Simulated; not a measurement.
# AlAs+ (quartet): PBE, r2SCAN, PBE0 over a scan of the distance Al1–As2, cc-pVDZ

Aim: run AlAs+ (quartet) with these functionals over a scan of the distance Al1–As2, and hold them against the top wave-function level at the same points.

Method: cc-pVDZ, all electrons in the functionals; program: unnamed code, Gaussian basis.

Plan: PBE, r2SCAN, PBE0, at 2.041 Å; 2.315 Å; 2.582 Å; 2.773 Å; 3.166 Å; 3.546 Å; 4.110 Å; 4.859 Å; 5.712 Å; 6.912 Å; 8.827 Å.

16 further runs of the same task are left out: 2 for a known fault of the program, 13 that didn't finish, 1 set aside as unsound or not needed.

## Step 1: What is computed

The geometry derives from a PBE0/def2-TZVP stationary point (not a proven minimum). One bond is set to the value named and the two fragments are kept rigid. No spin-orbit coupling is included. The filled d shell of As may be among the frozen orbitals whatever the setting's name suggests; the logs give the count.

2 atoms, charge 1, spin multiplicity 4.

Atoms are counted from 1 here; the program's logs count them from 0.

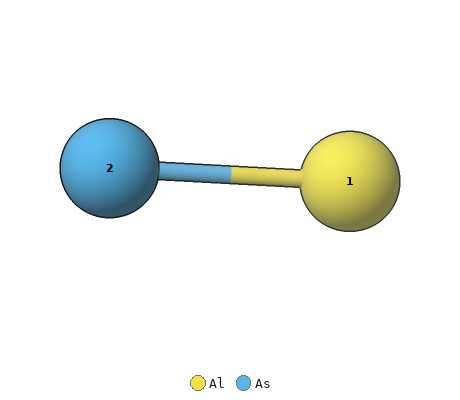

The structure; aluminium yellow, arsenic blue; atoms are numbered from 1 in the order of the file.

No dispersion term is added.

The geometry shown and the zero of energy belong to the point 2.582 Å. The yardstick, FCI, and other wave-function levels (R restricted, U unrestricted, valence and pair active spaces) come from earlier runs.

## Step 2: PBE, 2.041 Å

Contents of in.yaml:

```yaml
crystal:
  periodic: [false, false, false]
  atoms:
    - {symbol: Al, position_ang: [0.000000, 0.000000, 0.000000]}
    - {symbol: As, position_ang: [0.000000, 0.000000, 2.041000]}
basis:
  gaussian: {orbitals: cc-pVDZ}
total_charge: 1
magnetization: {spin_polarized: true, initial_magnetization: 3}
hamiltonian: {xc: {name: PBE}}
output: {orbitals: {seedname: orbitals}}
```

Started as:

```sh
$ dft run in.yaml --threads 1 --pin off --events-out ev --progress --plain --max-ram 2393MiB
```

Output, cut to the lines that bear on the results:

```text
Functional definition: PBE
  name "PBE"
  cite "Perdew, Burke & Ernzerhof, Phys. Rev. Lett. 77, 3865 (1996) doi:10.1103/PhysRevLett.77.3865"
  parent pbe
[...]
511 factors; integrals over basis functions are off by at most 8.8e-4 eV
[...]
mean field -67414.13707839 eV, -2477.4238426874 hartree, gradient 7.2e-6 eV, S^2 3.751538; 0 other end points of the search recorded, 0 dependent functions left out
reference -67414.13710993 eV, -2477.4238438468 hartree; 24, 21 occupied and 21, 24 virtual orbitals, 511 factors
Total energy: -67414.13710993 eV, -2477.4238438468 hartree
```

Run time: 1.1 s. Hardware: 1 thread of Arm Neoverse V2, shared host.

From the report: ⟨S²⟩ of the determinant 3.752 (pure quartet: 3.75).

## Step 3: PBE, 2.315 Å

in.yaml, as its differences from that of step 2:

```diff
@@ -4,3 +4,3 @@
     - {symbol: Al, position_ang: [0.000000, 0.000000, 0.000000]}
-    - {symbol: As, position_ang: [0.000000, 0.000000, 2.041000]}
+    - {symbol: As, position_ang: [0.000000, 0.000000, 2.315000]}
 basis:
```

Same command.

Output, cut to the lines that bear on the results:

```text
Functional definition: PBE
  name "PBE"
  cite "Perdew, Burke & Ernzerhof, Phys. Rev. Lett. 77, 3865 (1996) doi:10.1103/PhysRevLett.77.3865"
  parent pbe
[...]
511 factors; integrals over basis functions are off by at most 6.8e-4 eV
[...]
mean field -67415.37777632 eV, -2477.4694374955 hartree, gradient 2.1e-5 eV, S^2 3.753050; 0 other end points of the search recorded, 0 dependent functions left out
reference -67415.37780791 eV, -2477.4694386563 hartree; 24, 21 occupied and 21, 24 virtual orbitals, 511 factors
Total energy: -67415.37780791 eV, -2477.4694386563 hartree
```

Wall time 1.1 s (1 thread of Arm Neoverse V2, shared host).

From the report: ⟨S²⟩ of the determinant 3.753 (pure quartet: 3.75).

## Step 4: PBE, 2.582 Å

in.yaml, as its differences from that of step 3:

```diff
@@ -4,3 +4,3 @@
     - {symbol: Al, position_ang: [0.000000, 0.000000, 0.000000]}
-    - {symbol: As, position_ang: [0.000000, 0.000000, 2.315000]}
+    - {symbol: As, position_ang: [0.000000, 0.000000, 2.582200]}
 basis:
```

The command is unchanged.

Output, cut to the lines that bear on the results:

```text
Functional definition: PBE
  name "PBE"
  cite "Perdew, Burke & Ernzerhof, Phys. Rev. Lett. 77, 3865 (1996) doi:10.1103/PhysRevLett.77.3865"
  parent pbe
[...]
511 factors; integrals over basis functions are off by at most 7.8e-4 eV
[...]
mean field -67415.61384893 eV, -2477.4781130037 hartree, gradient 1.5e-5 eV, S^2 3.755092; 0 other end points of the search recorded, 0 dependent functions left out
reference -67415.61388041 eV, -2477.4781141609 hartree; 24, 21 occupied and 21, 24 virtual orbitals, 511 factors
Total energy: -67415.61388041 eV, -2477.4781141609 hartree
```

It took 1.1 s on 1 thread of Arm Neoverse V2, shared host.

From the report: ⟨S²⟩ of the determinant 3.755 (pure quartet: 3.75).

## Step 5: PBE, 2.773 Å

in.yaml, as its differences from that of step 4:

```diff
@@ -4,3 +4,3 @@
     - {symbol: Al, position_ang: [0.000000, 0.000000, 0.000000]}
-    - {symbol: As, position_ang: [0.000000, 0.000000, 2.582200]}
+    - {symbol: As, position_ang: [0.000000, 0.000000, 2.773000]}
 basis:
```

Launched as before.

Output, cut to the lines that bear on the results:

```text
Functional definition: PBE
  name "PBE"
  cite "Perdew, Burke & Ernzerhof, Phys. Rev. Lett. 77, 3865 (1996) doi:10.1103/PhysRevLett.77.3865"
  parent pbe
[...]
511 factors; integrals over basis functions are off by at most 9.4e-4 eV
[...]
mean field -67415.57670356 eV, -2477.4767479367 hartree, gradient 1.2e-5 eV, S^2 3.755738; 0 other end points of the search recorded, 0 dependent functions left out
reference -67415.57673515 eV, -2477.4767490975 hartree; 24, 21 occupied and 21, 24 virtual orbitals, 511 factors
Total energy: -67415.57673515 eV, -2477.4767490975 hartree
```

It took 1.1 s on 1 thread of Arm Neoverse V2, shared host.

From the report: ⟨S²⟩ of the determinant 3.756 (pure quartet: 3.75).

From 2.582 Å: +3.6 kJ/mol.

## Step 6: PBE, 3.166 Å

in.yaml, as its differences from that of step 5:

```diff
@@ -4,3 +4,3 @@
     - {symbol: Al, position_ang: [0.000000, 0.000000, 0.000000]}
-    - {symbol: As, position_ang: [0.000000, 0.000000, 2.773000]}
+    - {symbol: As, position_ang: [0.000000, 0.000000, 3.166000]}
 basis:
```

Same command.

Output, cut to the lines that bear on the results:

```text
Functional definition: PBE
  name "PBE"
  cite "Perdew, Burke & Ernzerhof, Phys. Rev. Lett. 77, 3865 (1996) doi:10.1103/PhysRevLett.77.3865"
  parent pbe
[...]
511 factors; integrals over basis functions are off by at most 7.5e-4 eV
[...]
mean field -67415.37985864 eV, -2477.4695140193 hartree, gradient 8.3e-5 eV, S^2 3.754004; 0 other end points of the search recorded, 0 dependent functions left out
reference -67415.37989101 eV, -2477.4695152089 hartree; 24, 21 occupied and 21, 24 virtual orbitals, 511 factors
Total energy: -67415.37989101 eV, -2477.4695152089 hartree
```

Run time: 1.1 s. Hardware: 1 thread of Arm Neoverse V2, shared host.

From the report: ⟨S²⟩ of the determinant 3.754 (pure quartet: 3.75).

From 2.582 Å: +22.6 kJ/mol.

## Step 7: PBE, 3.546 Å

in.yaml, as its differences from that of step 6:

```diff
@@ -4,3 +4,3 @@
     - {symbol: Al, position_ang: [0.000000, 0.000000, 0.000000]}
-    - {symbol: As, position_ang: [0.000000, 0.000000, 3.166000]}
+    - {symbol: As, position_ang: [0.000000, 0.000000, 3.546000]}
 basis:
```

Launched as before.

Output, cut to the lines that bear on the results:

```text
Functional definition: PBE
  name "PBE"
  cite "Perdew, Burke & Ernzerhof, Phys. Rev. Lett. 77, 3865 (1996) doi:10.1103/PhysRevLett.77.3865"
  parent pbe
[...]
511 factors; integrals over basis functions are off by at most 6.1e-4 eV
[...]
mean field -67415.19805114 eV, -2477.4628327170 hartree, gradient 9.9e-6 eV, S^2 3.751887; 0 other end points of the search recorded, 0 dependent functions left out
reference -67415.19808452 eV, -2477.4628339438 hartree; 24, 21 occupied and 21, 24 virtual orbitals, 511 factors
Total energy: -67415.19808452 eV, -2477.4628339438 hartree
```

It took 1.1 s on 1 thread of Arm Neoverse V2, shared host.

From the report: ⟨S²⟩ of the determinant 3.752 (pure quartet: 3.75).

From 2.582 Å: +40.1 kJ/mol.

## Step 8: PBE, 4.110 Å

in.yaml, as its differences from that of step 7:

```diff
@@ -4,3 +4,3 @@
     - {symbol: Al, position_ang: [0.000000, 0.000000, 0.000000]}
-    - {symbol: As, position_ang: [0.000000, 0.000000, 3.546000]}
+    - {symbol: As, position_ang: [0.000000, 0.000000, 4.110000]}
 basis:
```

Launched as before.

Output, cut to the lines that bear on the results:

```text
Functional definition: PBE
  name "PBE"
  cite "Perdew, Burke & Ernzerhof, Phys. Rev. Lett. 77, 3865 (1996) doi:10.1103/PhysRevLett.77.3865"
  parent pbe
[...]
511 factors; integrals over basis functions are off by at most 3.0e-4 eV
[...]
mean field -67414.99999356 eV, -2477.4555542351 hartree, gradient 2.2e-5 eV, S^2 3.750700; 0 other end points of the search recorded, 0 dependent functions left out
reference -67415.00002801 eV, -2477.4555555013 hartree; 24, 21 occupied and 21, 24 virtual orbitals, 511 factors
Total energy: -67415.00002801 eV, -2477.4555555013 hartree
```

Wall time 1.4 s (1 thread of Arm Neoverse V2, shared host).

From the report: ⟨S²⟩ of the determinant 3.751 (pure quartet: 3.75).

From 2.582 Å: +59.2 kJ/mol.

## Step 9: PBE, 4.859 Å

in.yaml, as its differences from that of step 8:

```diff
@@ -4,3 +4,3 @@
     - {symbol: Al, position_ang: [0.000000, 0.000000, 0.000000]}
-    - {symbol: As, position_ang: [0.000000, 0.000000, 4.110000]}
+    - {symbol: As, position_ang: [0.000000, 0.000000, 4.859000]}
 basis:
```

Same command.

Output, cut to the lines that bear on the results:

```text
Functional definition: PBE
  name "PBE"
  cite "Perdew, Burke & Ernzerhof, Phys. Rev. Lett. 77, 3865 (1996) doi:10.1103/PhysRevLett.77.3865"
  parent pbe
[...]
511 factors; integrals over basis functions are off by at most 1.9e-4 eV
[...]
mean field -67414.84542374 eV, -2477.4498738992 hartree, gradient 1.2e-5 eV, S^2 3.750432; 4 other end points of the search recorded, 0 dependent functions left out
reference -67414.84545972 eV, -2477.4498752214 hartree; 24, 21 occupied and 21, 24 virtual orbitals, 511 factors
Total energy: -67414.84545972 eV, -2477.4498752214 hartree
```

It took 1.6 s on 1 thread of Arm Neoverse V2, shared host.

From the report: ⟨S²⟩ of the determinant 3.750 (pure quartet: 3.75).

From 2.582 Å: +74.1 kJ/mol.

## Step 10: PBE, 5.712 Å

in.yaml, as its differences from that of step 9:

```diff
@@ -4,3 +4,3 @@
     - {symbol: Al, position_ang: [0.000000, 0.000000, 0.000000]}
-    - {symbol: As, position_ang: [0.000000, 0.000000, 4.859000]}
+    - {symbol: As, position_ang: [0.000000, 0.000000, 5.712000]}
 basis:
```

Same command.

Output, cut to the lines that bear on the results:

```text
Functional definition: PBE
  name "PBE"
  cite "Perdew, Burke & Ernzerhof, Phys. Rev. Lett. 77, 3865 (1996) doi:10.1103/PhysRevLett.77.3865"
  parent pbe
[...]
511 factors; integrals over basis functions are off by at most 2.5e-4 eV
[...]
mean field -67414.76966807 eV, -2477.4470899295 hartree, gradient 4.2e-6 eV, S^2 3.750422; 4 other end points of the search recorded, 0 dependent functions left out
reference -67414.76970579 eV, -2477.4470913157 hartree; 24, 21 occupied and 21, 24 virtual orbitals, 511 factors
Total energy: -67414.76970579 eV, -2477.4470913157 hartree
```

Wall time 1.9 s (1 thread of Arm Neoverse V2, shared host).

From the report: ⟨S²⟩ of the determinant 3.750 (pure quartet: 3.75).

From 2.582 Å: +81.5 kJ/mol.

## Step 11: PBE, 6.912 Å

in.yaml, as its differences from that of step 10:

```diff
@@ -4,3 +4,3 @@
     - {symbol: Al, position_ang: [0.000000, 0.000000, 0.000000]}
-    - {symbol: As, position_ang: [0.000000, 0.000000, 5.712000]}
+    - {symbol: As, position_ang: [0.000000, 0.000000, 6.912000]}
 basis:
```

Launched as before.

Output, cut to the lines that bear on the results:

```text
Functional definition: PBE
  name "PBE"
  cite "Perdew, Burke & Ernzerhof, Phys. Rev. Lett. 77, 3865 (1996) doi:10.1103/PhysRevLett.77.3865"
  parent pbe
[...]
511 factors; integrals over basis functions are off by at most 8.8e-5 eV
[...]
mean field -67414.75381626 eV, -2477.4465073861 hartree, gradient 2.7e-6 eV, S^2 3.750493; 2 other end points of the search recorded, 0 dependent functions left out
reference -67414.75385787 eV, -2477.4465089155 hartree; 24, 21 occupied and 21, 24 virtual orbitals, 511 factors
Total energy: -67414.75385787 eV, -2477.4465089155 hartree
```

Wall time 2.2 s (1 thread of Arm Neoverse V2, shared host).

From the report: ⟨S²⟩ of the determinant 3.750 (pure quartet: 3.75).

From 2.582 Å: +83.0 kJ/mol.

## Step 12: PBE, 8.827 Å

in.yaml, as its differences from that of step 11:

```diff
@@ -4,3 +4,3 @@
     - {symbol: Al, position_ang: [0.000000, 0.000000, 0.000000]}
-    - {symbol: As, position_ang: [0.000000, 0.000000, 6.912000]}
+    - {symbol: As, position_ang: [0.000000, 0.000000, 8.827000]}
 basis:
```

Same command.

Output, cut to the lines that bear on the results:

```text
Functional definition: PBE
  name "PBE"
  cite "Perdew, Burke & Ernzerhof, Phys. Rev. Lett. 77, 3865 (1996) doi:10.1103/PhysRevLett.77.3865"
  parent pbe
[...]
511 factors; integrals over basis functions are off by at most 8.8e-5 eV
[...]
mean field -67414.79179702 eV, -2477.4479031533 hartree, gradient 2.3e-6 eV, S^2 3.750593; 11 other end points of the search recorded, 0 dependent functions left out
reference -67414.79184319 eV, -2477.4479048500 hartree; 24, 21 occupied and 21, 24 virtual orbitals, 511 factors
Total energy: -67414.79184319 eV, -2477.4479048500 hartree
```

Wall time 14 s (1 thread of Arm Neoverse V2, shared host).

From the report: ⟨S²⟩ of the determinant 3.751 (pure quartet: 3.75).

From 2.582 Å: +79.3 kJ/mol.

## Step 13: r2SCAN, 2.041 Å

Contents of in.yaml:

```yaml
crystal:
  periodic: [false, false, false]
  atoms:
    - {symbol: Al, position_ang: [0.000000, 0.000000, 0.000000]}
    - {symbol: As, position_ang: [0.000000, 0.000000, 2.041000]}
basis:
  gaussian: {orbitals: cc-pVDZ}
total_charge: 1
magnetization: {spin_polarized: true, initial_magnetization: 3}
hamiltonian: {xc: {name: r2SCAN}}
```

The command is unchanged.

Output, cut to the lines that bear on the results:

```text
Functional definition: r2SCAN
  name "r2SCAN"
  cite "Furness, Kaplan, Ning, Perdew & Sun, J. Phys. Chem. Lett. 11, 8208 (2020) doi:10.1021/acs.jpclett.0c02405"
  cite "Furness, Kaplan, Ning, Perdew & Sun, J. Phys. Chem. Lett. 11, 9248 (2020) doi:10.1021/acs.jpclett.0c03077"
  parent r2scan
[...]
511 factors; integrals over basis functions are off by at most 8.8e-4 eV
[...]
mean field -67425.89500205 eV, -2477.8559384121 hartree, gradient 4.6e-6 eV, S^2 3.754233; 0 other end points of the search recorded, 0 dependent functions left out
reference -67425.89501356 eV, -2477.8559388350 hartree; 24, 21 occupied and 21, 24 virtual orbitals, 511 factors
Total energy: -67425.89501356 eV, -2477.8559388350 hartree
```

Wall time 2.7 s (1 thread of Arm Neoverse V2, shared host).

From the report: ⟨S²⟩ of the determinant 3.754 (pure quartet: 3.75).

## Step 14: r2SCAN, 2.315 Å

Contents of in.yaml:

```yaml
crystal:
  periodic: [false, false, false]
  atoms:
    - {symbol: Al, position_ang: [0.000000, 0.000000, 0.000000]}
    - {symbol: As, position_ang: [0.000000, 0.000000, 2.315000]}
basis:
  gaussian: {orbitals: cc-pVDZ}
total_charge: 1
magnetization: {spin_polarized: true, initial_magnetization: 3}
hamiltonian: {xc: {name: r2SCAN}}
output: {forces: true}
```

Same command.

Output, cut to the lines that bear on the results:

```text
Functional definition: r2SCAN
  name "r2SCAN"
  cite "Furness, Kaplan, Ning, Perdew & Sun, J. Phys. Chem. Lett. 11, 8208 (2020) doi:10.1021/acs.jpclett.0c02405"
  cite "Furness, Kaplan, Ning, Perdew & Sun, J. Phys. Chem. Lett. 11, 9248 (2020) doi:10.1021/acs.jpclett.0c03077"
  parent r2scan
[...]
511 factors; integrals over basis functions are off by at most 6.8e-4 eV
[...]
mean field -67427.07733760 eV, -2477.8993884424 hartree, gradient 1.8e-5 eV, S^2 3.758322; 0 other end points of the search recorded, 0 dependent functions left out
[...]
reference -67427.07734921 eV, -2477.8993888691 hartree; 24, 21 occupied and 21, 24 virtual orbitals, 511 factors
Total energy: -67427.07734921 eV, -2477.8993888691 hartree
Atom 0 at     0.000000     0.000000     0.000000 Å, force    -0.000000    -0.000000    -1.842240 eV/Å
Atom 1 at     0.000000     0.000000     2.315000 Å, force    -0.000000     0.000000     1.842240 eV/Å
Dipole moment:     0.000000     0.000000    -0.970686 e Å
```

It took 2.9 s on 1 thread of Arm Neoverse V2, shared host.

From the report: ⟨S²⟩ of the determinant 3.758 (pure quartet: 3.75).

## Step 15: r2SCAN, 2.582 Å

in.yaml, as its differences from that of step 14:

```diff
@@ -4,3 +4,3 @@
     - {symbol: Al, position_ang: [0.000000, 0.000000, 0.000000]}
-    - {symbol: As, position_ang: [0.000000, 0.000000, 2.315000]}
+    - {symbol: As, position_ang: [0.000000, 0.000000, 2.582200]}
 basis:
```

Launched as before.

Output, cut to the lines that bear on the results:

```text
Functional definition: r2SCAN
  name "r2SCAN"
  cite "Furness, Kaplan, Ning, Perdew & Sun, J. Phys. Chem. Lett. 11, 8208 (2020) doi:10.1021/acs.jpclett.0c02405"
  cite "Furness, Kaplan, Ning, Perdew & Sun, J. Phys. Chem. Lett. 11, 9248 (2020) doi:10.1021/acs.jpclett.0c03077"
  parent r2scan
[...]
511 factors; integrals over basis functions are off by at most 7.8e-4 eV
[...]
mean field -67427.26029160 eV, -2477.9061118777 hartree, gradient 4.6e-5 eV, S^2 3.764353; 0 other end points of the search recorded, 0 dependent functions left out
[...]
reference -67427.26030333 eV, -2477.9061123087 hartree; 24, 21 occupied and 21, 24 virtual orbitals, 511 factors
Total energy: -67427.26030333 eV, -2477.9061123087 hartree
Atom 0 at     0.000000     0.000000     0.000000 Å, force    -0.000000    -0.000000     0.086992 eV/Å
Atom 1 at     0.000000     0.000000     2.582200 Å, force    -0.000000     0.000000    -0.086992 eV/Å
Dipole moment:     0.000000     0.000000    -1.109540 e Å
```

It took 2.9 s on 1 thread of Arm Neoverse V2, shared host.

From the report: ⟨S²⟩ of the determinant 3.764 (pure quartet: 3.75).

## Step 16: r2SCAN, 2.773 Å

Contents of in.yaml:

```yaml
crystal:
  periodic: [false, false, false]
  atoms:
    - {symbol: Al, position_ang: [0.000000, 0.000000, 0.000000]}
    - {symbol: As, position_ang: [0.000000, 0.000000, 2.773000]}
basis:
  gaussian: {orbitals: cc-pVDZ}
total_charge: 1
magnetization: {spin_polarized: true, initial_magnetization: 3}
hamiltonian: {xc: {name: r2SCAN}}
```

Launched as before.

Output, cut to the lines that bear on the results:

```text
Functional definition: r2SCAN
  name "r2SCAN"
  cite "Furness, Kaplan, Ning, Perdew & Sun, J. Phys. Chem. Lett. 11, 8208 (2020) doi:10.1021/acs.jpclett.0c02405"
  cite "Furness, Kaplan, Ning, Perdew & Sun, J. Phys. Chem. Lett. 11, 9248 (2020) doi:10.1021/acs.jpclett.0c03077"
  parent r2scan
[...]
511 factors; integrals over basis functions are off by at most 9.4e-4 eV
[...]
mean field -67427.19811784 eV, -2477.9038270344 hartree, gradient 4.1e-5 eV, S^2 3.766625; 0 other end points of the search recorded, 0 dependent functions left out
reference -67427.19812970 eV, -2477.9038274700 hartree; 24, 21 occupied and 21, 24 virtual orbitals, 511 factors
Total energy: -67427.19812970 eV, -2477.9038274700 hartree
```

It took 2.6 s on 1 thread of Arm Neoverse V2, shared host.

From the report: ⟨S²⟩ of the determinant 3.767 (pure quartet: 3.75).

From 2.582 Å: +6.0 kJ/mol.

## Step 17: r2SCAN, 3.166 Å

in.yaml, as its differences from that of step 16:

```diff
@@ -4,3 +4,3 @@
     - {symbol: Al, position_ang: [0.000000, 0.000000, 0.000000]}
-    - {symbol: As, position_ang: [0.000000, 0.000000, 2.773000]}
+    - {symbol: As, position_ang: [0.000000, 0.000000, 3.166000]}
 basis:
```

The command is unchanged.

Output, cut to the lines that bear on the results:

```text
Functional definition: r2SCAN
  name "r2SCAN"
  cite "Furness, Kaplan, Ning, Perdew & Sun, J. Phys. Chem. Lett. 11, 8208 (2020) doi:10.1021/acs.jpclett.0c02405"
  cite "Furness, Kaplan, Ning, Perdew & Sun, J. Phys. Chem. Lett. 11, 9248 (2020) doi:10.1021/acs.jpclett.0c03077"
  parent r2scan
[...]
511 factors; integrals over basis functions are off by at most 7.5e-4 eV
[...]
mean field -67426.98561155 eV, -2477.8960175720 hartree, gradient 8.0e-5 eV, S^2 3.761763; 0 other end points of the search recorded, 0 dependent functions left out
reference -67426.98562374 eV, -2477.8960180203 hartree; 24, 21 occupied and 21, 24 virtual orbitals, 511 factors
Total energy: -67426.98562374 eV, -2477.8960180203 hartree
```

It took 2.9 s on 1 thread of Arm Neoverse V2, shared host.

From the report: ⟨S²⟩ of the determinant 3.762 (pure quartet: 3.75).

From 2.582 Å: +26.5 kJ/mol.

## Step 18: r2SCAN, 3.546 Å

in.yaml, as its differences from that of step 17:

```diff
@@ -4,3 +4,3 @@
     - {symbol: Al, position_ang: [0.000000, 0.000000, 0.000000]}
-    - {symbol: As, position_ang: [0.000000, 0.000000, 3.166000]}
+    - {symbol: As, position_ang: [0.000000, 0.000000, 3.546000]}
 basis:
```

Launched as before.

Output, cut to the lines that bear on the results:

```text
Functional definition: r2SCAN
  name "r2SCAN"
  cite "Furness, Kaplan, Ning, Perdew & Sun, J. Phys. Chem. Lett. 11, 8208 (2020) doi:10.1021/acs.jpclett.0c02405"
  cite "Furness, Kaplan, Ning, Perdew & Sun, J. Phys. Chem. Lett. 11, 9248 (2020) doi:10.1021/acs.jpclett.0c03077"
  parent r2scan
[...]
511 factors; integrals over basis functions are off by at most 6.1e-4 eV
[...]
mean field -67426.80872553 eV, -2477.8895171308 hartree, gradient 5.1e-5 eV, S^2 3.755040; 0 other end points of the search recorded, 0 dependent functions left out
reference -67426.80873812 eV, -2477.8895175933 hartree; 24, 21 occupied and 21, 24 virtual orbitals, 511 factors
Total energy: -67426.80873812 eV, -2477.8895175933 hartree
```

Wall time 2.5 s (1 thread of Arm Neoverse V2, shared host).

From the report: ⟨S²⟩ of the determinant 3.755 (pure quartet: 3.75).

From 2.582 Å: +43.6 kJ/mol.

(Part 1 of 3 ends here.)
